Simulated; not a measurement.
# C₄H₆OS: one molecule under many settings, part 2 of 2

Gaussian basis; the settings change from run to run.

**9. wB97X/cc-pVDZ**

Set apart from the defaults: unrestricted orbitals, the search for lower states set to full.

File in.yaml:

```yaml
crystal:
  periodic: [false, false, false]
  atoms:
    - {symbol: C, position_ang: [-0.949006, -0.017637, 1.796034]}
    - {symbol: C, position_ang: [-0.392389, -0.028408, 0.429512]}
    - {symbol: C, position_ang: [0.804643, -0.320343, -0.090192]}
    - {symbol: C, position_ang: [0.488210, -0.222500, -1.551179]}
    - {symbol: O, position_ang: [1.216687, 0.621730, -2.354960]}
    - {symbol: S, position_ang: [-1.268797, 0.306830, -1.075980]}
    - {symbol: H, position_ang: [-1.769124, -0.736282, 1.880686]}
    - {symbol: H, position_ang: [-0.181266, -0.274693, 2.527757]}
    - {symbol: H, position_ang: [-1.355452, 0.966762, 2.043151]}
    - {symbol: H, position_ang: [1.732863, -0.623030, 0.380422]}
    - {symbol: H, position_ang: [0.414655, -1.182263, -2.065133]}
    - {symbol: H, position_ang: [1.336077, 1.454633, -1.886218]}
basis:
  gaussian: {orbitals: cc-pVDZ}
magnetization: {spin_polarized: true, initial_magnetization: 0}
hamiltonian: {xc: {name: wB97X}}
scf: {lower_state_search: full}
output: {forces: true}
```

On the command line:

```
$ dft run in.yaml --threads 4 --pin off --events-out ev --progress --plain --max-ram 10444MiB
```

Output, cut to the lines that bear on the results:

```text
Functional definition: wB97X
  name "wB97X"
  cite "Chai & Head-Gordon, J. Chem. Phys. 128, 084106 (2008) doi:10.1063/1.2834918"
  cite "Becke, J. Chem. Phys. 107, 8554 (1997) doi:10.1063/1.475007"
[...]
  # The coefficients of nought are those of the uniform gas.
[...]
      + exact_x_lr(omega)
[...]
      + integral(e_c_pw_opposite_spin*poly(b97_u_opposite, 1, cos1, cos2, cos3, cos4))
1105 factors; integrals over basis functions are off by at most 1.1e-3 eV
351 factors; integrals over basis functions are off by at most 4.6e-6 eV
[...]
mean field -17125.62338279 eV, -629.3550511531 hartree, gradient 7.7e-5 eV, S^2 0.000000; 0 other end points of the search recorded, 0 dependent functions left out
[...]
reference -17125.62335432 eV, -629.3550501069 hartree; 27, 27 occupied and 91, 91 virtual orbitals, 1105 factors
Total energy: -17125.62335432 eV, -629.3550501069 hartree
[...]
Atom 2 at     0.804643    -0.320343    -0.090192 Å, force     0.036151     0.004123     0.024597 eV/Å
Atom 3 at     0.488210    -0.222500    -1.551179 Å, force    -0.130891     0.209884    -0.010771 eV/Å
Atom 4 at     1.216687     0.621730    -2.354960 Å, force     0.103511    -0.083228    -0.239761 eV/Å
Atom 5 at    -1.268797     0.306830    -1.075980 Å, force    -0.202418     0.101138    -0.247275 eV/Å
Atom 6 at    -1.769124    -0.736282     1.880686 Å, force    -0.192013    -0.176530     0.010948 eV/Å
Atom 7 at    -0.181266    -0.274693     2.527757 Å, force     0.193968    -0.065716     0.192281 eV/Å
Atom 8 at    -1.355452     0.966762     2.043151 Å, force    -0.091641     0.240960     0.053889 eV/Å
Atom 9 at     1.732863    -0.623030     0.380422 Å, force     0.270366    -0.083767     0.153502 eV/Å
Atom 10 at     0.414655    -1.182263    -2.065133 Å, force     0.011177    -0.249271    -0.134295 eV/Å
Atom 11 at     1.336077     1.454633    -1.886218 Å, force    -0.030787     0.122083     0.129224 eV/Å
Dipole moment:     0.178198     0.015883     0.442355 e Å
```

Wall time 8 s (4 threads of Intel Xeon Platinum 8259CL at 2.50GHz, shared host).

Largest force 0.335 eV/Å, dipole 2.29 D, ⟨S²⟩ 0.000.

**10. PBE/def2-TZVPP**

Set apart from the defaults: charge +1, multiplicity 2, restricted open-shell orbitals, atoms shaken by 0.15 Å, relativity set to none, the search for lower states set to off.

File in.yaml:

```yaml
crystal:
  periodic: [false, false, false]
  atoms:
    - {symbol: C, position_ang: [-0.893726, 0.002609, 2.097364]}
    - {symbol: C, position_ang: [-0.638716, 0.390710, 0.511362]}
    - {symbol: C, position_ang: [0.654530, -0.416681, -0.131750]}
    - {symbol: C, position_ang: [0.383055, -0.587385, -1.437580]}
    - {symbol: O, position_ang: [1.313070, 0.369226, -2.331109]}
    - {symbol: S, position_ang: [-1.484637, 0.188574, -0.965650]}
    - {symbol: H, position_ang: [-1.908760, -0.911812, 1.746634]}
    - {symbol: H, position_ang: [-0.439754, -0.062216, 2.816326]}
    - {symbol: H, position_ang: [-1.387229, 0.834995, 2.015709]}
    - {symbol: H, position_ang: [1.779750, -0.700129, 0.422689]}
    - {symbol: H, position_ang: [0.554870, -1.022599, -2.176643]}
    - {symbol: H, position_ang: [1.471689, 1.279101, -1.718741]}
basis:
  gaussian: {orbitals: def2-TZVPP}
total_charge: 1
magnetization: {spin_polarized: false, initial_magnetization: 1}
hamiltonian: {xc: {name: PBE}, pseudopotentials: {relativity: none}}
scf: {lower_state_search: off}
```

Same command.

Output, cut to the lines that bear on the results:

```text
Functional definition: PBE
  name "PBE"
  cite "Perdew, Burke & Ernzerhof, Phys. Rev. Lett. 77, 3865 (1996) doi:10.1103/PhysRevLett.77.3865"
  parent pbe
[...]
1509 factors; their error is unknown
[...]
mean field -17099.57811249 eV, -628.3979051237 hartree, gradient 6.8e-6 eV, S^2 0.750000; 0 other end points of the search recorded, 0 dependent functions left out
reference -17099.57815395 eV, -628.3979066474 hartree; 27, 26 occupied and 254, 255 virtual orbitals, 1509 factors
Total energy: -17099.57815395 eV, -628.3979066474 hartree
Checks for a lower state left out: stability, starts, cluster_reference, orbital_swaps, neighbouring_geometries, increment
```

Wall time 3.3 s (4 threads of Intel Xeon Platinum 8259CL at 2.50GHz, shared host).

**11. All runs side by side**

| level | charge | multiplicity | geometry | functions | energy (eV) | time |
| --- | --- | --- | --- | --- | --- | --- |
| wB97X-V/STO-3G | 0 | 1 | relaxed | 40 | -16924.544 | 2.9 s |
| B97/STO-3G | 1 | 2 | scaled | 40 | -16916.707 | 2.9 s |
| wB97X/def2-TZVPD | 0 | 1 | relaxed | 288 | -17128.056 | 15 s |
| SVWN5/6-31++G** | 0 | 1 | shaken | 154 | -17034.279 | 1.1 s |
| revPBE/cc-pVTZ | 0 | 1 | relaxed | 268 | -17126.896 | 2.6 s |
| BHLYP/ANO-RCC-VTZP | 1 | 2 | shaken, point charge | 268 | -17134.699 | 43 s |
| BCCD(T)/cc-pVDZ | 0 | 1 | relaxed | 118 | -17095.849 | 10 s |
| wB97X/cc-pVDZ | 0 | 1 | relaxed | 118 | -17125.623 | 8 s |
| PBE/def2-TZVPP | 1 | 2 | shaken | 281 | -17099.578 | 3.3 s |

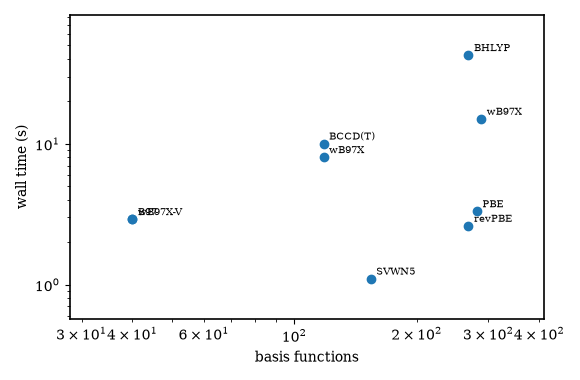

Wall time against the number of basis functions (shared host).

**12. Summary of results**

This closing draws on all 2 parts.

| quantity | value |
| --- | --- |
| runs | 9 |
| quickest | SVWN5/6-31++G**, 1.1 s |
| slowest | BHLYP/ANO-RCC-VTZP, 43 s |
| spread of total energies, same state and geometry | 203.5 eV |
| dipole, same state and geometry | 1.45 to 2.44 D |

**Reading.** Run time spans a factor of 39, from SVWN5/6-31++G** to BHLYP/ANO-RCC-VTZP. The jobs differ in tasks and options as well as level. The totals spread over 204 eV; they can't be compared across methods or bases. At the PBE0-D4/def2-TZVP geometry and in the same state, the sound runs without point charges leave forces up to 4.24 eV/Å (wB97X-V/STO-3G), against 9.7 eV/Å where the atoms were moved. At that geometry and state the dipole changes by 68 % between the lowest and highest value.
